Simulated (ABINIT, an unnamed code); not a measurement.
BeS (F-43m), treated twice.

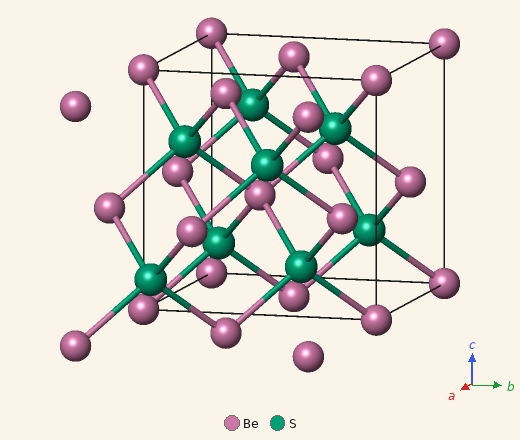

The structure (beryllium pink, sulfur teal). Bonds to atoms that aren't drawn are left out. 2×1×1 conventional cells are drawn. Some periodic images of atoms are drawn too.

The database entry behind the starting cell differs from later determinations by our own check (0.1 to 0.3 % short, probably kX units), so it need not match the best structure at ambient conditions.

```xyz
2
Lattice="0.0000 2.4250 2.4250 2.4250 0.0000 2.4250 2.4250 2.4250 0.0000" Properties=species:S:1:pos:R:3 pbc="T T T"
Be    0.0000    0.0000    0.0000
S     1.2125    1.2125    1.2125
```

The cell and positions come from the Crystallography Open Database and are kept as given unless a step says otherwise.

The first (ABINIT, G0W0 on PBE, norm-conserving files, 4×4×4 mesh, 39 bands, screening to 141.5 eV, Godby-Needs plasmon pole) moved the gap on the mesh from 3.11 eV to 4.42 eV.

**Question.** What gap does the second give (ABINIT, G0W0 on PBE, norm-conserving files, 4×4×4 mesh, 39 bands, screening to 141.5 eV, contour deformation)?

4.44 eV, that is +0.02 eV from the first. These two treatments agree here; that need not hold for other pole counts or grids.

In the G0W0 run levels were corrected at 2 k points alone, so a gap called «on the mesh» is the least over those, and an edge elsewhere would be missed.

The 4×4×4 mesh is coarse for this cell, which bears on the long-range parts of exchange and screening.

Measured cost of this study's runs, whether or not they are used above (ABINIT, PBE, BeS, 2 atoms, cutoff 38 Ha), all on 1 thread of Arm Neoverse N1, shared host:

| run | k-mesh | bands | screening cutoff | frequencies | wall time |
| --- | --- | --- | --- | --- | --- |
| SCF | 8×8×8 | – | – | – | 25 s |
| states at fixed density | 4×4×4 | 98 | – | – | 55 s |
| screening | 4×4×4 | 39 | 5.2 Ha | plasmon pole | 16 s |
| G0W0 self-energy | 4×4×4 | 39 | 5.2 Ha | plasmon pole | 7.8 s |
| screening | 4×4×4 | 39 | 5.2 Ha | – | 22 s |
| G0W0 self-energy | 4×4×4 | 39 | 5.2 Ha | contour deformation | 6.3 s |

Each time is that of one step. Some steps read the files of earlier runs, which need not all be listed here.

[Paths, hosts, dates, memory and timing lines, banners, echoed tables and standing remarks are left out of the program output.]

[Logs are printed without paths, hosts, clocks, repeated set-up lines and the standing remarks that a program may print on its own settings, such as how far it seeks lower states.]

[Runs of the session that timed out or met a known fault of the program may be left out.]

[Hosts, paths, dates, database ids (printed as entryN), source tags and the programs' standing remarks are cut or masked in the printed files.]

[G0W0 gaps are taken among the corrected bands and points alone; a level outside them can change the order at an edge.]

[Where the unnamed code stands beside ABINIT at settings called matched, ABINIT's density can come from a denser mesh and the files from another edition; pairs whose starting gaps differed by over 0.03 eV were left out, so agreement reads better than it is.]
